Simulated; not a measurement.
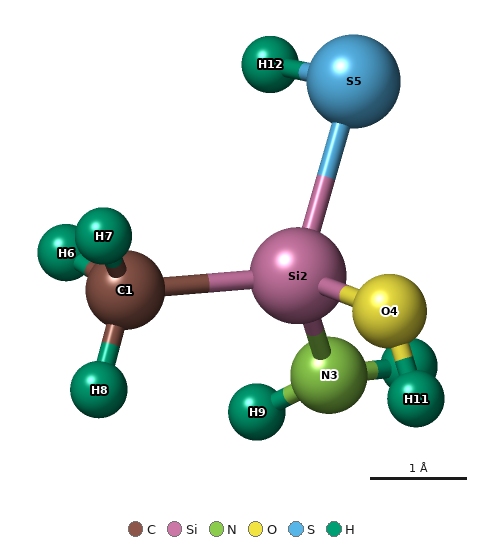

**Figure 1.** The starting structure (ball-and-stick view, seen at a tilt; atoms are numbered from 1 in the order of the input).

## CH7NOSSi: molecular dynamics (part 1 of 2)

- system: CH7NOSSi
- method: UKS BLYP-d4/6-31G*

The geometry comes from this level: PBE0-D4/def2-TZVP. Figures and captions count atoms from 1; the log counts them from 0 in places.

### Input file
```yaml
crystal:
  periodic: [false, false, false]
  atoms:
    - {symbol: C, position_ang: [-1.271006, 0.723512, -0.392964]}
    - {symbol: Si, position_ang: [0.211689, -0.053048, 0.412750]}
    - {symbol: N, position_ang: [0.742385, -1.319040, -0.608944]}
    - {symbol: O, position_ang: [-0.111564, -0.624622, 1.920983]}
    - {symbol: S, position_ang: [1.721639, 1.395208, 0.876460]}
    - {symbol: H, position_ang: [-1.004799, 1.227944, -1.325103]}
    - {symbol: H, position_ang: [-1.709073, 1.465397, 0.277392]}
    - {symbol: H, position_ang: [-2.033628, -0.028468, -0.615102]}
    - {symbol: H, position_ang: [0.403761, -1.386061, -1.554242]}
    - {symbol: H, position_ang: [1.664354, -1.713335, -0.515657]}
    - {symbol: H, position_ang: [-0.380730, -1.543980, 1.956830]}
    - {symbol: H, position_ang: [1.844070, 1.801494, -0.398202]}
basis:
  gaussian: {orbitals: "6-31G*"}
magnetization: {spin_polarized: true, initial_magnetization: 0}
hamiltonian: {xc: {name: BLYP}, dispersion: d4}
md: {timestep: 0.5 fs, n_steps: 20, ensemble: nve, temperature: 500, initial_velocities: maxwell_boltzmann, seed: 918}
```

Hardware: 4 threads of Arm Neoverse V2, 23 GiB of memory available, shared host.

Run as:
```bash
dft run in.yaml --threads 4 --pin off --events-out ev --progress --plain --max-ram 10444MiB
```

### The program's output
```
Functional definition: BLYP
  name "BLYP"
  cite "Becke, Phys. Rev. A 38, 3098 (1988) doi:10.1103/PhysRevA.38.3098"
  cite "Lee, Yang & Parr, Phys. Rev. B 37, 785 (1988) doi:10.1103/PhysRevB.37.785"
  parameter beta = 0.0042
  parameter a = 0.04918
  parameter b = 0.132
  parameter c = 0.2533
  parameter d = 0.349
  exchange = b88_x(beta = beta)
  correlation = lyp_c(a = a, b = b, c = c, d = d)
1214 factors; their error is unknown
mean field evaluation 1: about -23382.9224 eV, gradient 6.8e1 eV
mean field evaluation 2: about -23342.0654 eV, gradient 1.1e2 eV
mean field evaluation 4: about -23400.7852 eV, gradient 7.7e0 eV
mean field evaluation 8: about -23401.0610 eV, gradient 2.3e-1 eV
mean field evaluation 16: about -23400.9829 eV, gradient 2.1e-4 eV
mean field -23400.98291851 eV, -859.9702604992 hartree, gradient 1.6e-5 eV, S^2 0.000000; 0 other end points of the search recorded, 0 dependent functions left out
the calculation of the forces begins
reference -23400.98325053 eV, -859.9702727009 hartree; 29, 29 occupied and 68, 68 virtual orbitals, 1214 factors
md step     0: t =     0.00 fs  T =   500.0 K  F+E_penalty+E_count = -23401.62449346 eV  E_kin = 0.646300 eV  conserved = -23400.97819346 eV  (31 SCF iters)
these checks for a lower state are left out or cut short: starts, cluster_reference, orbital_swaps, neighbouring_geometries, increment
1214 factors; their error is unknown
mean field -23400.99004137 eV, -859.9705222598 hartree, gradient 6.4e-6 eV, S^2 0.000000; 0 other end points of the search recorded, 0 dependent functions left out
[... from here on the field's lines of each further geometry are left out, up to the last ...]
md step     1: t =     0.50 fs  T =   505.6 K  F+E_penalty+E_count = -23401.63162331 eV  E_kin = 0.653526 eV  conserved = -23400.97809702 eV  (33 SCF iters, 3 dispersion substeps)
md step     2: t =     1.00 fs  T =   480.6 K  F+E_penalty+E_count = -23401.59842988 eV  E_kin = 0.621229 eV  conserved = -23400.97720054 eV  (33 SCF iters, 3 dispersion substeps)
md step     3: t =     1.50 fs  T =   434.4 K  F+E_penalty+E_count = -23401.53751424 eV  E_kin = 0.561477 eV  conserved = -23400.97603736 eV  (33 SCF iters, 3 dispersion substeps)
md step     4: t =     2.00 fs  T =   380.2 K  F+E_penalty+E_count = -23401.46644988 eV  E_kin = 0.491470 eV  conserved = -23400.97498008 eV  (33 SCF iters, 3 dispersion substeps)
md step     5: t =     2.50 fs  T =   330.8 K  F+E_penalty+E_count = -23401.40176128 eV  E_kin = 0.427545 eV  conserved = -23400.97421585 eV  (33 SCF iters, 3 dispersion substeps)
md step     6: t =     3.00 fs  T =   295.4 K  F+E_penalty+E_count = -23401.35562578 eV  E_kin = 0.381804 eV  conserved = -23400.97382178 eV  (33 SCF iters, 3 dispersion substeps)
md step     7: t =     3.50 fs  T =   278.9 K  F+E_penalty+E_count = -23401.33438295 eV  E_kin = 0.360555 eV  conserved = -23400.97382838 eV  (33 SCF iters, 3 dispersion substeps)
md step     8: t =     4.00 fs  T =   281.4 K  F+E_penalty+E_count = -23401.33794329 eV  E_kin = 0.363702 eV  conserved = -23400.97424100 eV  (33 SCF iters, 3 dispersion substeps)
md step     9: t =     4.50 fs  T =   297.7 K  F+E_penalty+E_count = -23401.35976306 eV  E_kin = 0.384744 eV  conserved = -23400.97501859 eV  (33 SCF iters, 3 dispersion substeps)
md step    10: t =     5.00 fs  T =   318.5 K  F+E_penalty+E_count = -23401.38770970 eV  E_kin = 0.411696 eV  conserved = -23400.97601341 eV  (33 SCF iters, 3 dispersion substeps)
md step    11: t =     5.50 fs  T =   332.5 K  F+E_penalty+E_count = -23401.40667177 eV  E_kin = 0.429759 eV  conserved = -23400.97691265 eV  (32 SCF iters, 3 dispersion substeps)
md step    12: t =     6.00 fs  T =   329.9 K  F+E_penalty+E_count = -23401.40364299 eV  E_kin = 0.426372 eV  conserved = -23400.97727099 eV  (32 SCF iters, 3 dispersion substeps)
md step    13: t =     6.50 fs  T =   307.6 K  F+E_penalty+E_count = -23401.37443306 eV  E_kin = 0.397664 eV  conserved = -23400.97676873 eV  (32 SCF iters, 3 dispersion substeps)
md step    14: t =     7.00 fs  T =   272.6 K  F+E_penalty+E_count = -23401.32797111 eV  E_kin = 0.352360 eV  conserved = -23400.97561136 eV  (32 SCF iters, 3 dispersion substeps)
md step    15: t =     7.50 fs  T =   238.4 K  F+E_penalty+E_count = -23401.28268618 eV  E_kin = 0.308121 eV  conserved = -23400.97456488 eV  (32 SCF iters, 3 dispersion substeps)
md step    16: t =     8.00 fs  T =   217.2 K  F+E_penalty+E_count = -23401.25509076 eV  E_kin = 0.280809 eV  conserved = -23400.97428145 eV  (33 SCF iters, 3 dispersion substeps)
md step    17: t =     8.50 fs  T =   213.1 K  F+E_penalty+E_count = -23401.25018035 eV  E_kin = 0.275501 eV  conserved = -23400.97467902 eV  (33 SCF iters, 3 dispersion substeps)
md step    18: t =     9.00 fs  T =   221.9 K  F+E_penalty+E_count = -23401.26214605 eV  E_kin = 0.286890 eV  conserved = -23400.97525570 eV  (32 SCF iters, 3 dispersion substeps)
md step    19: t =     9.50 fs  T =   236.5 K  F+E_penalty+E_count = -23401.28146167 eV  E_kin = 0.305741 eV  conserved = -23400.97572043 eV  (33 SCF iters, 3 dispersion substeps)
the calculation of the forces begins
reference -23400.66071172 eV, -859.9584196181 hartree; 29, 29 occupied and 68, 68 virtual orbitals, 1214 factors
1214 factors; their error is unknown
mean field evaluation 192: about -23400.6604 eV, gradient 2.4e-2 eV
mean field -23400.66038359 eV, -859.9584075596 hartree, gradient 1.2e-5 eV, S^2 0.000000; 1 other end points of the search recorded, 0 dependent functions left out
the calculation of the forces begins
reference -23400.66071172 eV, -859.9584196181 hartree; 29, 29 occupied and 68, 68 virtual orbitals, 1214 factors
md step    20: t =    10.00 fs  T =   250.4 K  F+E_penalty+E_count = -23401.29973765 eV  E_kin = 0.323701 eV  conserved = -23400.97603694 eV  (32 SCF iters, 3 dispersion substeps)
```

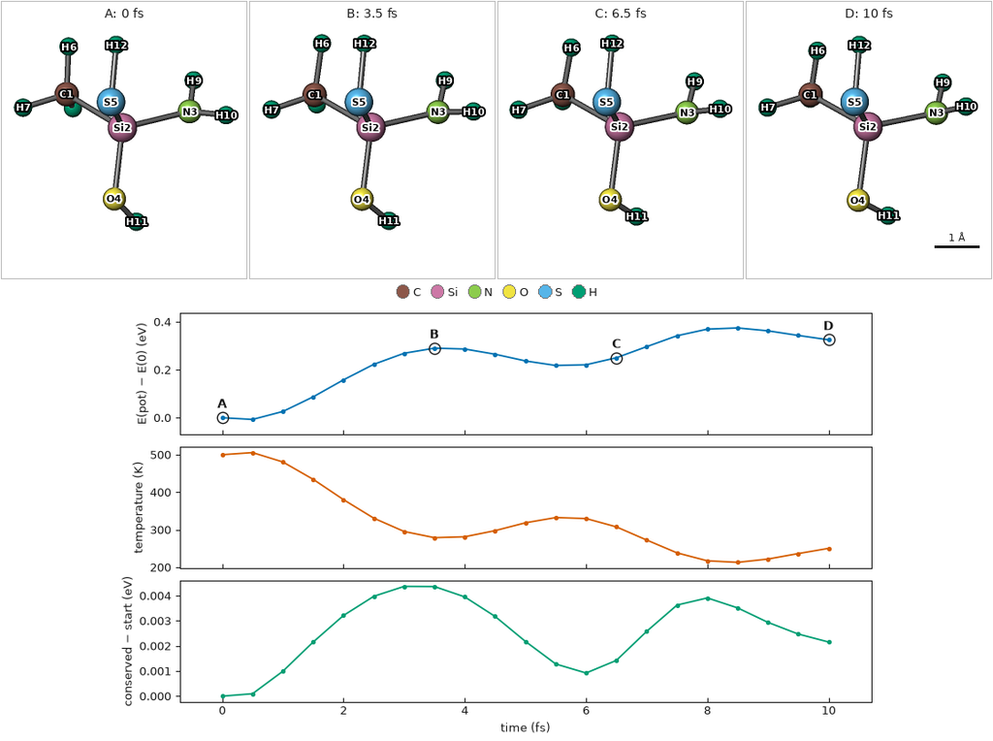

**Figure 2.** Frames of the molecular dynamics (ball-and-stick, seen at a tilt) above the curves, on which the letters mark them. The trajectory kept here has 21 frames over 10 fs. The temperature starts at 500 K, ranges from 213 to 506 K and averages 267 K over the second half. The potential energy ends 0.325 eV above its first value. The conserved quantity stays within 0.0044 eV. After an unweighted best fit of the last frame on the first, the root-mean-square displacement is 0.15 Å, and H8 has moved furthest (0.24 Å).

```
Total energy: -23401.30006578 eV, -859.9819154464 hartree
Atom 0 at    -1.266013     0.744000    -0.364426 Å, force     0.035060     0.111484     1.398952 eV/Å
Atom 1 at     0.241751    -0.049840     0.393427 Å, force    -1.758882    -1.024151     0.994089 eV/Å
Atom 2 at     0.725469    -1.391511    -0.612512 Å, force     0.342418     0.296191     0.539938 eV/Å
Atom 3 at    -0.131540    -0.629737     1.951620 Å, force     0.258491    -0.881371    -0.684490 eV/Å
Atom 4 at     1.701267     1.409159     0.875877 Å, force     0.514070     0.311602    -0.014271 eV/Å
Atom 5 at    -0.795975     1.221882    -1.166575 Å, force     0.465951     1.445596    -1.974251 eV/Å
Atom 6 at    -1.639400     1.517888     0.323696 Å, force    -0.021315     0.053968    -0.025179 eV/Å
Atom 7 at    -2.111468     0.199126    -0.755918 Å, force    -0.352829    -0.793670    -0.043467 eV/Å
Atom 8 at     0.399699    -1.515434    -1.561958 Å, force    -0.342230     0.126419    -0.368190 eV/Å
Atom 9 at     1.732646    -1.475750    -0.598736 Å, force     0.662402    -0.464634    -0.095162 eV/Å
Atom 10 at    -0.265366    -1.603694     1.787126 Å, force    -0.005991     0.502511     0.492867 eV/Å
Atom 11 at     1.766798     1.789955    -0.421552 Å, force     0.202855     0.316055    -0.220835 eV/Å
Dipole moment:    -0.026562    -0.249118    -0.748624 e Å
```

### Trajectory as extended XYZ (Å, eV, eV/Å), 21 frames, from step=0 to step=20
```
12
Properties=species:S:1:pos:R:3:forces:R:3 step=0 time_fs=0.0 energy=-23401.62449 temperature=500.0
C    -1.2710    0.7235   -0.3930   -0.0408   0.0585  -0.0654
Si    0.2117   -0.0530    0.4128   -0.0602   0.2181  -0.2795
N     0.7424   -1.3190   -0.6089   -0.1105  -0.2956   0.0088
O    -0.1116   -0.6246    1.9210    0.0290   0.5137   1.0107
S     1.7216    1.3952    0.8765    0.3491   0.2465   0.5307
H    -1.0048    1.2279   -1.3251    0.0385   0.1760  -0.3078
H    -1.7091    1.4654    0.2774   -0.1534   0.2240   0.1801
H    -2.0336   -0.0285   -0.6151   -0.2493  -0.2094  -0.0819
H     0.4038   -1.3861   -1.5542   -0.1946  -0.0456  -0.5729
H     1.6644   -1.7133   -0.5157    0.5471  -0.2360   0.0461
H    -0.3807   -1.5440    1.9568   -0.2453  -0.8617  -0.0018
H     1.8441    1.8015   -0.3982    0.0905   0.2114  -0.4671
12
Properties=species:S:1:pos:R:3:forces:R:3 step=1 time_fs=0.5 energy=-23401.63162 temperature=505.6
C    -1.2709    0.7238   -0.3888    0.1343   0.1596  -0.7721
Si    0.2139   -0.0527    0.4116   -0.1808   0.1380  -0.2148
N     0.7403   -1.3216   -0.6081   -0.0337  -0.3707  -0.1503
O    -0.1122   -0.6232    1.9217   -0.2469  -0.5217   1.0400
S     1.7203    1.3956    0.8766    0.3700   0.2814   0.4236
H    -0.9779    1.2293   -1.3389   -0.2028  -0.0635   0.3004
H    -1.7066    1.4590    0.2825   -0.1861   0.3995   0.2199
H    -2.0468   -0.0149   -0.6250   -0.1236  -0.1813  -0.0579
H     0.4069   -1.3963   -1.5583   -0.1831  -0.0038  -0.4233
H     1.6713   -1.6997   -0.5212    0.5029  -0.2148   0.0617
H    -0.3801   -1.5664    1.9471    0.0561   0.1778  -0.0465
H     1.8377    1.7984   -0.4032    0.0937   0.1994  -0.3807
12
Properties=species:S:1:pos:R:3:forces:R:3 step=2 time_fs=1.0 energy=-23401.59843 temperature=480.6
C    -1.2707    0.7242   -0.3848    0.2636   0.2164  -1.3725
Si    0.2160   -0.0523    0.4104   -0.2999   0.0570  -0.1487
N     0.7381   -1.3243   -0.6074    0.0952  -0.4726  -0.3434
O    -0.1129   -0.6218    1.9225   -0.4595  -1.3907   1.0344
S     1.7190    1.3960    0.8768    0.3925   0.3234   0.2929
H    -0.9516    1.2306   -1.3520   -0.4336  -0.2511   0.8151
H    -1.7045    1.4535    0.2881   -0.2041   0.5462   0.2417
H    -2.0602   -0.0017   -0.6351    0.0223  -0.1347  -0.0253
H     0.4096   -1.4065   -1.5634   -0.1548   0.0418  -0.2297
H     1.6794   -1.6866   -0.5265    0.3884  -0.1696   0.0690
H    -0.3793   -1.5883    1.9373    0.2950   1.0543  -0.0639
H     1.8315    1.7959   -0.4091    0.0948   0.1796  -0.2696
12
Properties=species:S:1:pos:R:3:forces:R:3 step=3 time_fs=1.5 energy=-23401.53751 temperature=434.4
C    -1.2705    0.7246   -0.3811    0.3387   0.2451  -1.8403
Si    0.2181   -0.0519    0.4092   -0.4165  -0.0225  -0.0786
N     0.7360   -1.3270   -0.6066    0.2685  -0.5886  -0.5483
O    -0.1136   -0.6206    1.9235   -0.6004  -2.0449   0.9947
S     1.7177    1.3964    0.8770    0.4154   0.3693   0.1467
H    -0.9263    1.2312   -1.3631   -0.6409  -0.3819   1.2192
H    -1.7030    1.4494    0.2943   -0.2018   0.6515   0.2368
H    -2.0736    0.0112   -0.6452    0.1782  -0.0791   0.0148
H     0.4119   -1.4166   -1.5691   -0.1183   0.0893  -0.0159
H     1.6884   -1.6739   -0.5317    0.2195  -0.1104   0.0704
H    -0.3778   -1.6077    1.9273    0.4629   1.7173  -0.0573
H     1.8256    1.7937   -0.4157    0.0947   0.1549  -0.1421
12
Properties=species:S:1:pos:R:3:forces:R:3 step=4 time_fs=2.0 energy=-23401.46645 temperature=380.2
C    -1.2702    0.7250   -0.3778    0.3604   0.2660  -2.1685
Si    0.2202   -0.0515    0.4079   -0.5303  -0.0991  -0.0031
N     0.7340   -1.3299   -0.6060    0.4715  -0.7041  -0.7431
O    -0.1144   -0.6197    1.9247   -0.6750  -2.4851   0.9249
S     1.7164    1.3968    0.8772    0.4375   0.4160  -0.0063
H    -0.9025    1.2310   -1.3713   -0.8174  -0.4595   1.5135
H    -1.7019    1.4468    0.3010   -0.1762   0.7074   0.1994
H    -2.0866    0.0238   -0.6553    0.3336  -0.0234   0.0599
H     0.4140   -1.4265   -1.5747   -0.0815   0.1363   0.1941
H     1.6980   -1.6614   -0.5368    0.0181  -0.0482   0.0685
H    -0.3752   -1.6230    1.9172    0.5648   2.1659  -0.0321
H     1.8199    1.7919   -0.4226    0.0944   0.1280  -0.0071
12
Properties=species:S:1:pos:R:3:forces:R:3 step=5 time_fs=2.5 energy=-23401.40176 temperature=330.8
C    -1.2699    0.7256   -0.3749    0.3359   0.2960  -2.3622
Si    0.2223   -0.0511    0.4067   -0.6408  -0.1720   0.0787
N     0.7320   -1.3328   -0.6055    0.6865  -0.8058  -0.9089
O    -0.1154   -0.6193    1.9259   -0.6928  -2.7301   0.8303
S     1.7152    1.3973    0.8774    0.4579   0.4608  -0.1579
H    -0.8806    1.2296   -1.3759   -0.9602  -0.4908   1.7062
H    -1.7012    1.4459    0.3083   -0.1270   0.7115   0.1283
H    -2.0987    0.0364   -0.6652    0.4784   0.0244   0.1074
H     0.4158   -1.4361   -1.5800   -0.0512   0.1801   0.3799
H     1.7076   -1.6491   -0.5416   -0.1914   0.0072   0.0654
H    -0.3713   -1.6332    1.9071    0.6102   2.4173   0.0062
H     1.8144    1.7905   -0.4295    0.0947   0.1014   0.1268
```

The run behind this (12 atoms in its input) took 33 s (wall time) on 4 threads of Arm Neoverse V2. The machine was shared, and the program was a development build.
